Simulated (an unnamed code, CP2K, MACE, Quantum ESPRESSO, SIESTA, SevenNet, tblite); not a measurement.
# Bulk modulus of Cu3Au-type HfIr3, an end member of the HfIr3–NbIr3 series (32 atoms) across programs

How stiff is Cu3Au-type HfIr3, an end member of the HfIr3–NbIr3 series (32 atoms) under an even change of volume, and do other programs and learned potentials give the same pressure and slope as plane waves?

The results are calculated values.

**1. The cell**

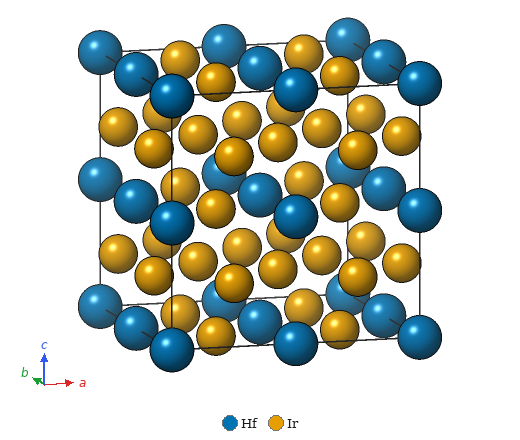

The cell (hafnium blue, iridium orange). Some periodic images of atoms are drawn too.

The cell holds 32 atoms (8 Hf and 24 Ir), with edges of 7.85, 7.85 and 7.85 Å. Recipe: Cu3Au-type HfIr3, 2 x 2 x 2 conventional cells, 0 of 8 Hf sites given to Nb at random (x = 0.000), lattice by Vegard's rule (cell 3.926, 3.926, 3.926, 90, 90, 90); not relaxed, displaced by a Gaussian of 0.02 Å. Then the atoms were relaxed with SevenNet 0 in the fixed cell.

Bonds by pair of elements; cutoffs follow the first minimum of g(r), held within bounds set by covalent radii, and pairs that aren't listed don't count as bonded (cutoffs were set anew for this text, so counts can differ from the run's own analysis):

| pair A-B | cutoff (Å) | bonds | mean length (Å) | spread (Å) | shortest (Å) | B about A | A about B |
| --- | --- | --- | --- | --- | --- | --- | --- |
| Ir-Ir | 3.18 | 96 | 2.78 | 0.002 | 2.77 | 8 | 8 |
| Ir-Hf | 3.18 | 96 | 2.78 | 0.002 | 2.77 | 4 | 12 |
| Hf-Hf | 4.4 | 24 | 3.93 | 0.003 | 3.92 | 6 | 6 |

**2. The reference input**

Quantum ESPRESSO 7.5: Kohn-Sham DFT, PBE, SSSP efficiency 1.3.0 pseudopotentials, plane waves. Its input, pw.in, for the unchanged cell:

```
&control
  calculation = 'scf'
  pseudo_dir = './pseudo'
  outdir = './tmp'
  disk_io = 'none'
  tprnfor = .true.
  tstress = .true.
/
&system
  ibrav = 0
  nat = 32
  ntyp = 2
  ecutwfc = 60
  ecutrho = 480
  nosym = .true.
  occupations = 'smearing'
  smearing = 'fd'
  degauss = 0.003675
/
&electrons
  conv_thr = 1.6e-07
  electron_maxstep = 100
  mixing_beta = 0.2
  mixing_mode = 'local-TF'
  diagonalization = 'david'
/
ATOMIC_SPECIES
Hf 178.490 Hf.upf
Ir 192.217 Ir.upf
CELL_PARAMETERS angstrom
7.85200 0.00000 0.00000
0.00000 7.85200 0.00000
0.00000 0.00000 7.85200
ATOMIC_POSITIONS crystal
Hf 0.00021 0.99972 0.99966
Ir 0.00088 0.24987 0.24922
Ir 0.25103 0.99972 0.24944
Ir 0.25030 0.24959 0.99934
[... 26 atom lines left out ...]
Ir 0.75017 0.49964 0.74957
Ir 0.75079 0.74973 0.49964
K_POINTS gamma
```

```console
$ OMP_NUM_THREADS=1 mpirun -np 4 pw.x -in pw.in > output.txt
```

Elapsed: 83 s, on 4 MPI ranks of Arm Neoverse V1, shared host; peak memory 2.3 GiB.

It converged with an r.m.s. force component of 0.022 eV/Å and a pressure of 7.0 GPa.

**3. Levels of theory**

Every level solves the same cells as single points. CPU time is summed over a level's finished runs, on a host shared with the other runs, so it is rough; the force column is the median over cells of the r.m.s. difference of force components from the reference.

| level | basis or training data | k-points | runs finished | CPU time | peak memory (GiB) | force difference (meV/Å) |
| --- | --- | --- | --- | --- | --- | --- |
| QE, PBE | plane waves, SSSP efficiency, 60/480 Ry | Γ | 5 of 5 | 28 min | 2.4 | reference |
| CP2K double zeta, PBE | DZVP-UZH, GTH-PBE potentials, 600 Ry | Γ | 5 of 5 | - | - | 2.2 |
| SIESTA DZP, PBE | DZP orbitals, shift 0.01 Ry, mesh 300 Ry | Γ | 5 of 5 | - | - | 4.9 |
| tblite GFN1-xTB | tight binding with its own dispersion term | Γ | 5 of 5 | - | - | 7.5 |
| MACE MP-0b2 small | trained on PBE(+U) plane-wave data | - | 5 of 5 | - | - | 8.1 |
| SevenNet 0 | trained on PBE(+U) plane-wave data | - | 5 of 5 | - | - | 11 |

The reference's own r.m.s. force component runs from 17 to 27 meV/Å over these cells. SevenNet 0 relaxed the atoms, so in the cells that it relaxed its own forces are small, and its entry isn't an independent test there.

**4. Pressure against volume**

The cell is scaled evenly with fractional positions held. The unchanged volume is 15.128 Å³ an atom. Pressures in GPa:

| level | -6 % | -3 % | 0 | +3 % | +6 % |
| --- | --- | --- | --- | --- | --- |
| QE, PBE | 29.31 | 17.21 | 6.97 | -1.73 | -9.06 |
| CP2K double zeta, PBE | 26.36 | 14.43 | 4.34 | -4.19 | -11.37 |
| SIESTA DZP, PBE | 27.87 | 14.84 | 4.38 | -4.04 | -11.95 |
| tblite GFN1-xTB | 35.08 | 24.92 | 16.69 | 9.82 | 4.49 |
| MACE MP-0b2 small | 35.43 | 21.55 | 9.73 | -0.16 | -8.30 |
| SevenNet 0 | 31.66 | 19.88 | 9.78 | 0.97 | -6.61 |

Energy less that of the unchanged cell at the same level, in meV an atom:

| level | -6 % | -3 % | +3 % | +6 % |
| --- | --- | --- | --- | --- |
| QE, PBE | 103.07 | 35.92 | -8.87 | 5.31 |
| CP2K double zeta, PBE | 83.50 | 26.19 | 0.14 | 22.48 |
| SIESTA DZP, PBE | 86.97 | 27.30 | 0.35 | 23.09 |
| tblite GFN1-xTB | 142.89 | 58.47 | -37.42 | -57.64 |
| MACE MP-0b2 small | 124.02 | 43.83 | -13.11 | -0.73 |
| SevenNet 0 | 114.18 | 41.69 | -14.95 | -6.68 |

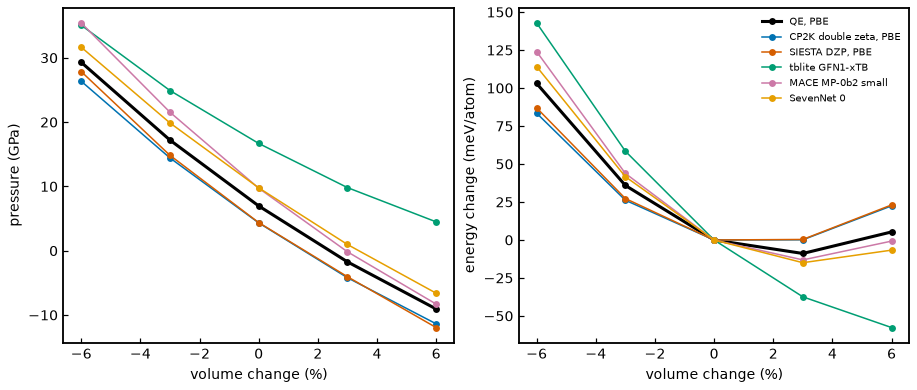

Pressure and energy against volume, by level.

**5. Moduli**

From the three volumes nearest the unchanged one: B from the slope of pressure against ln V and from the curvature of the energy, the pressure that the slope of the energy implies, and the volume change at which the printed pressure crosses zero (a dash if it doesn't within the range).

| level | B from pressures (GPa) | B from energies (GPa) | printed pressure (GPa) | pressure from energies (GPa) | zero pressure at (%) |
| --- | --- | --- | --- | --- | --- |
| QE, PBE | 315.6 | 318.3 | 6.97 | 7.91 | +2.4 |
| CP2K double zeta, PBE | 310.5 | 309.7 | 4.34 | 4.60 | +1.5 |
| SIESTA DZP, PBE | 314.7 | 325.4 | 4.38 | 4.76 | +1.5 |
| tblite GFN1-xTB | 251.7 | 247.7 | 16.69 | 16.92 | - |
| MACE MP-0b2 small | 361.9 | 361.4 | 9.73 | 10.05 | +2.9 |
| SevenNet 0 | 315.1 | 314.7 | 9.78 | 10.00 | +3.4 |

As a check by hand on the reference: from -3 to +3 % the pressure falls by 18.94 GPa while ln V grows by 0.0600, a ratio of 315.5 GPa.

**6. Findings**

The plane-wave reference (PBE) gives a bulk modulus of 315.6 GPa from its pressures, at a volume where its pressure is 6.97 GPa; that pressure crosses zero at +2.4 %. Other programs at PBE: CP2K double zeta, PBE 310.5 GPa (-2 %) and SIESTA DZP, PBE 314.7 GPa (+0 %); their pressures lie -2.63 to -2.59 GPa from the reference's. Learned potentials: MACE MP-0b2 small 361.9 GPa (+15 %) and SevenNet 0 315.1 GPa (+0 %); their pressures lie +2.76 to +2.82 GPa from the reference's.

Tight binding: tblite GFN1-xTB 251.7 GPa (-20 %); its pressure lies +9.72 GPa from the reference's. The moduli are read at one volume but at unlike pressures, and a cell under tension is as a rule softer than one under compression. Moduli from the energies run from 248 to 361 GPa, within 10 % of those from pressures.

Caveats: Atoms are held in fractional coordinates, so these moduli are upper bounds to relaxed ones. Three points at finite strain give rough moduli, at the given volume rather than at zero pressure. Pressures at a fixed plane-wave cutoff or in a small atom-centred basis hold some basis error. The reference samples only Γ, in a cell whose shortest periodic width is 8 Å. Spin–orbit coupling is left out, which matters for the levels of the heavy elements. The reference isn't exact: its cutoffs and mesh weren't converged further here. SIESTA's automatically made basis is far from complete, and its potentials were converted by us (checked for H, C, O, Si, Ge and Ca alone). The learned potentials mimic data converged in k, so the sampling error of the reference's coarse mesh counts against them here, while programs on the same mesh share it. The reference has no spin polarisation, so local moments can't form. Where levels are smeared, the DFT runs use Fermi–Dirac occupations at 580 K (0.05 eV), and energies are free energies.

[Logs are printed without paths, hosts, clocks, repeated set-up lines and the standing remarks that a program may print on its own settings, such as how far it seeks lower states.]

[Hosts, paths, dates, database ids (printed as entryN), source tags and the programs' standing remarks are cut or masked in the printed files.]
